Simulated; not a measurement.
## Run report: LaIr$_{3}$B$_{2}$, single-point calculation

System: LaIr$_{3}$B$_{2}$ (6 atoms in the cell).
Method: DFT, PBE, dispersion d4, plane waves, PAW, no spin polarisation.

The structure derives from an entry of the Crystallography Open Database. Figures and captions count atoms from 1; the log counts them from 0 in places.

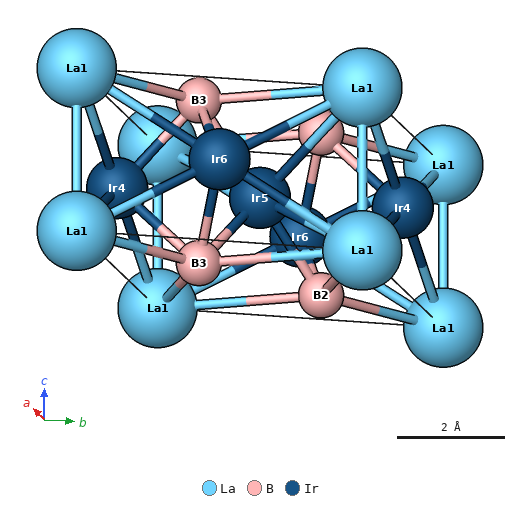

*The input geometry (ball-and-stick view of the cell of the calculation, seen at an oblique angle; atoms are numbered from 1 in the order of the input). An atom can appear more than once, as a periodic image.*

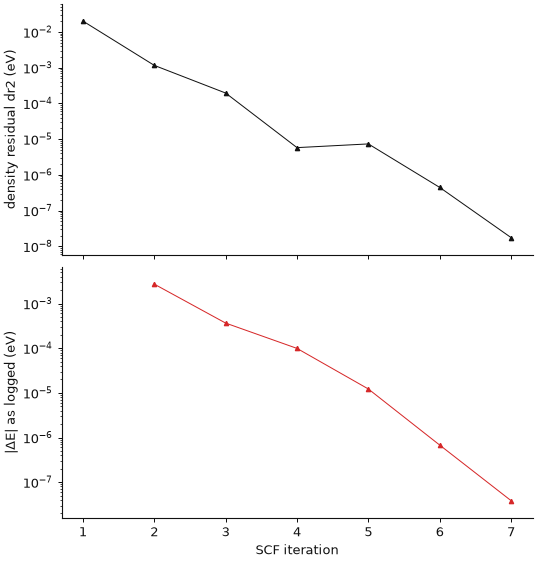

*Convergence of the self-consistent field: density residual dr2 and size of the energy change against the SCF iteration.*

The residual falls almost steadily, with no more than small rises.

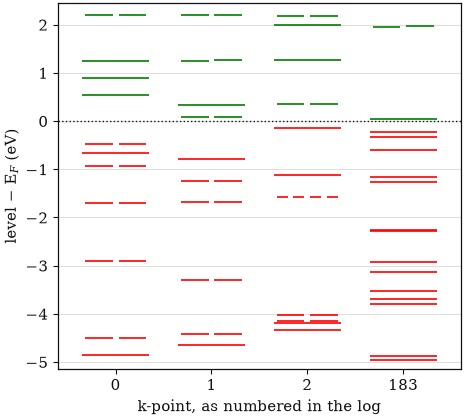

*Kohn–Sham levels near the Fermi level (dotted) at the few k-points that the log prints; levels within 0.02 eV of each other stand side by side.*

The system is metallic on the full mesh.

The input and output of the run follow.

### The input
```yaml
crystal:
  lattice:
    - [5.5390117118, 0.0, 0.0]
    - [-2.7695058559, 4.7969248543, 0.0]
    - [0.0, 0.0, 3.1801751011]
  atoms:
    - { symbol: La, position: [0.0, 0.0, 0.0] }
    - { symbol: B, position: [0.3333333333, 0.6666666667, 0.0] }
    - { symbol: B, position: [0.6666666667, 0.3333333333, 0.0] }
    - { symbol: Ir, position: [0.5, 0.0, 0.5] }
    - { symbol: Ir, position: [0.5, 0.5, 0.5] }
    - { symbol: Ir, position: [0.0, 0.5, 0.5] }
  symmetry: { detect: false }
basis:
  ecutwfc: 420
kpoints:
  mp_grid: { grid: [6, 6, 10] }
hamiltonian:
  xc: pbe
  dispersion: d4
scf:
  occupations: { method: tetrahedron_uncorrected }
output:
  forces: true
  eigenvalues: true
  stress: true
```

Launched with:
```bash
dft run input.yaml --threads 8 --pin off --max-ram 14336MiB --backend cpu --events-out ev --progress --plain --runs-dir out
```

### Log
```
Engine: dft, x86_64-unknown-linux-gnu
Pseudopotentials: kind: paw
Pseudopotential: La, paw, valence charge 11, recommended cutoff 420 eV (normal), La.paw
Pseudopotential: B, paw, valence charge 3, recommended cutoff 420 eV (normal), B.paw
Pseudopotential: Ir, paw, valence charge 17, recommended cutoff 420 eV (normal), Ir.paw
Functional definition: PBE
  parameter kappa = 0.804
  parameter beta = 0.06672455060314922
  exchange = pbe_x(kappa = kappa, mu = beta*pi^2/3)
  correlation = pbe_c(beta = beta)
Crystal: 6 atoms, lattice volume = 84.498 Å³
Basis set: ecut = 420 eV, 1667 PW (Γ), exchange–correlation on 80×80×48 points (8 copies of the dense FFT grid, shifted against one another)
Bands: 41, of which v1, the nominal top of the filled ones, is band 34 counted from 1 (33 counted from 0)
Symmetry: 1 space group operations
k-points: 184 of 360 (time reversal used)
Non-local potential: La, projectors of the file, l = 0: 3, l = 1: 2, l = 2: 2, l = 3: 3
Non-local potential: B, projectors of the file, l = 0: 2, l = 1: 2, l = 2: 1
Non-local potential: Ir, projectors of the file, l = 0: 3, l = 1: 2, l = 2: 2, l = 3: 1
PAW form: soft (Blöchl's): semilocal exchange-correlation on the pseudo side does not see the compensation charge
PAW one-centre angular grid: La, 590 points (default); XC on 64 Gauss nodes
PAW one-centre angular grid: B, 110 points (default); XC on 64 Gauss nodes
PAW one-centre angular grid: Ir, 590 points (default); XC on 64 Gauss nodes
Initial density: superposition of atomic densities (neutral atoms: chi_scale 0, normalization atom), corrected by the library's trained network
Initial wavefunctions: pseudopotential atomic-orbital guess
Functional: x = pbe(κ = 0.804, μ = 0.2195149727645171), c = pbe(β = 0.06672455060314922)
SCF iter   1: F=—  HF=-42375.132383 eV  |F-HF|=—  |Δ(HF+E_count)|=         —  Δρ=5.17e-3  dr2=2.02e-2  ethr=1.77e-3  ⟨swp⟩=5.2  Hψ=26120  notcnv=0
preconditioner: auto → Kerker (q_TF=auto, 2.631 Å⁻¹)  [metal: no gap  n_scr=32 (ndim 8)  ℏωp=26.2 eV  f_vac=0.000]
SCF iter   2: F=—  HF=-42375.129660 eV  |F-HF|=—  |Δ(HF+E_count)|=   2.72e-3  Δρ=2.00e-3  dr2=1.16e-3  ethr=2.98e-5  ⟨swp⟩=2.7  Hψ=16769  notcnv=0  defer=313
SCF iter   3: F=—  HF=-42375.130025 eV  |F-HF|=—  |Δ(HF+E_count)|=   3.65e-4  Δρ=8.06e-4  dr2=1.95e-4  ethr=1.70e-6  ⟨swp⟩=2.5  Hψ=13684  notcnv=0  defer=313
SCF iter   4: F=—  HF=-42375.130124 eV  |F-HF|=—  |Δ(HF+E_count)|=   9.89e-5  Δρ=8.98e-5  dr2=5.78e-6  ethr=2.86e-7  ⟨swp⟩=2.8  Hψ=12996  notcnv=0  defer=313
SCF iter   5: F=—  HF=-42375.130112 eV  |F-HF|=—  |Δ(HF+E_count)|=   1.22e-5  Δρ=6.82e-5  dr2=7.34e-6  ethr=8.51e-9  ⟨swp⟩=3.0  Hψ=14320  notcnv=0  defer=315
SCF iter   6: F=—  HF=-42375.130111 eV  |F-HF|=—  |Δ(HF+E_count)|=   6.76e-7  Δρ=1.80e-5  dr2=4.44e-7  ethr=8.51e-9  ⟨swp⟩=2.1  Hψ=10037  notcnv=0  defer=313
SCF iter   7: F=-42375.130111 eV  HF=-42375.130111 eV  |F-HF|=6.09e-9  |Δ(HF+E_count)|=   3.85e-8  Δρ=3.78e-6  dr2=1.75e-8  ethr=1.47e-10  ⟨swp⟩=7.3  Hψ=30053  notcnv=0
SCF 1 converged in 7 iterations: F = -42375.130111 eV  dr2 = 1.75e-8
  greatest PAW one-centre occupation: 1.000 electrons in one spin orbital (limit 2), on the Ir atom at site 3 (counted from 0), in its partial waves of l = 0
SCF converged after 7 iterations
Free energy (F): -42375.130111 eV
Harris-Foulkes:  -42375.130111 eV  (|F-HF|=6.09e-9)
Internal energy: -42375.129029 eV  (E = F + TS)
E sigma→0 (E₀):  -42375.130111 eV
Entropy (-TS):   -0.001082 eV (-0.180 meV/atom)
Fermi energy:    19.354855 eV
--- Per-component energies (eV) ---
  E_band       = -425.433249
  E_kinetic    = 2158.848582
  E_local      = -4902.114558  (includes V_loc(G=0)·N_el)
  E_nonlocal   = 337.393800
  E_hartree    = 1936.625130
  E_xc         = -1009.385944
  E_vxc        = -1126.754492  (∫ρ·V_xc dr)
  E_paw        = -33244.928634  (= ΣΔE_a)
  E_vpaw       = -766.057270  (= ΣTr[D̂ρ^β])
  E_aug_tail   = 0.000174  (compensation charges beyond the density's cutoff)
  E_ewald      = -7648.014369
  E_disp       = -3.553210  (pairwise vdW)
  E_smearing   = -0.001082  (= −TS)
  E_closure    = 0.000000  (closes the sum)
  Σ components = -42375.130111   (vs F -42375.130111, Δ=0.00e0)
--- Forces (eV/Å), atoms counted from 1 ---
  atom   1  La     0.00000003     0.00000005     0.00000001
  atom   2  B      0.00000047    -0.00000872     0.00000001
  atom   3  B     -0.00000049     0.00000873    -0.00000001
  atom   4  Ir     0.00000000    -0.00000002    -0.00000001
  atom   5  Ir    -0.00000001     0.00000001     0.00000001
  atom   6  Ir     0.00000003     0.00000002     0.00000002
  max |Σ_I F_I| component: 6.30e-8 eV/Å
--- Stress (GPa, compression-positive) ---
       -5.704005      -0.000001      -0.000000
       -0.000001      -5.704021       0.000000
       -0.000000       0.000000      -7.842855
  P = ⅓ Tr σ = -6.4170 GPa (-64.170 kbar)
--- Band table (eV; the first three rows and the last of 184) ---
  k-point 0: bands = ["-72.8771", "-72.8513", "-72.8513", "-30.2787", "-29.9070", "-29.9070", "-29.7891", "-29.7350", "-29.7349", "-29.5311", "-29.5311", "-29.4049", "-12.7861", "3.3815", "3.3815", "4.6041", "7.7383", "12.1537", "12.1537", "12.7387", "13.1527", "13.5145", "14.4991", "14.8545", "14.8545", "16.4492", "16.4492", "17.6501", "17.6501", "18.4171", "18.4171", "18.7001", "18.8811", "18.8811", "19.8898", "20.2440", "20.6089", "21.5463", "21.5463", "21.9410", "21.9410"]
  k-point 1: bands = ["-72.8769", "-72.8511", "-72.8511", "-30.2778", "-29.9062", "-29.9062", "-29.7971", "-29.7424", "-29.7424", "-29.5305", "-29.5304", "-29.4044", "-12.7506", "3.4106", "3.4106", "4.2800", "7.9073", "11.9482", "12.3497", "12.3497", "13.4807", "14.0099", "14.7156", "14.9402", "14.9402", "16.0573", "16.0573", "17.6859", "17.6860", "18.1065", "18.1065", "18.5644", "19.4459", "19.4459", "19.6790", "20.5938", "20.6134", "21.5500", "21.5500", "21.8529", "21.8529"]
  k-point 2: bands = ["-72.8763", "-72.8505", "-72.8505", "-30.2755", "-29.9042", "-29.9042", "-29.8178", "-29.7618", "-29.7618", "-29.5288", "-29.5288", "-29.4030", "-12.6555", "3.4878", "3.4878", "3.5191", "8.3852", "11.1245", "12.8932", "12.8932", "13.3354", "15.0137", "15.1670", "15.2009", "15.2009", "15.3400", "15.3400", "17.7711", "17.7711", "17.7825", "17.7825", "18.2420", "19.2186", "19.7027", "19.7027", "20.6253", "21.3590", "21.5405", "21.5405", "21.8452", "21.8452"]
  k-point 183: bands = ["-72.8663", "-72.8577", "-72.8491", "-30.1422", "-29.9981", "-29.8698", "-29.8521", "-29.8324", "-29.8125", "-29.5582", "-29.5108", "-29.4438", "-12.3939", "1.9594", "3.7232", "3.7384", "10.4553", "11.4243", "11.5851", "13.5557", "14.0183", "14.4000", "14.4701", "15.5640", "15.6613", "15.8344", "16.2175", "16.4277", "17.0722", "17.0965", "18.0816", "18.1992", "18.7558", "19.0344", "19.1217", "19.4075", "21.3083", "21.3225", "22.0906", "22.3323", "22.3376"]
```

### Summary

```json
{"quantity": "outcome", "value": "converged"}
{"quantity": "space group (tolerance 0.01 Å)", "value": "P6/mmm (191)"}
{"quantity": "electrons treated", "value": "68"}
{"quantity": "free energy", "value": "−42375.1301 eV"}
{"quantity": "Fermi energy", "value": "19.355 eV"}
{"quantity": "gap on the k-point mesh", "value": "none (metallic)"}
{"quantity": "pressure", "value": "−6.42 GPa"}
{"quantity": "largest force (length of the vector)", "value": "under 0.001 eV/Å"}
{"quantity": "hardware", "value": "8 threads of AMD EPYC (Zen 5), 32 GiB of memory available, shared host"}
{"quantity": "wall time", "value": "2.8 s (CPU time 20 s)"}
{"quantity": "peak memory", "value": "0.84 GiB"}
```

Settings chosen away from the usual ones: hamiltonian.dispersion set to d4; scf.occupations.width removed; scf.occupations.method set to tetrahedron_uncorrected (from gaussian); crystal.symmetry set to {"detect": false}. Spin–orbit coupling is left out, which matters for Ir. The cell is under a tension of 6.4 GPa at this level, so it is not at its equilibrium volume.
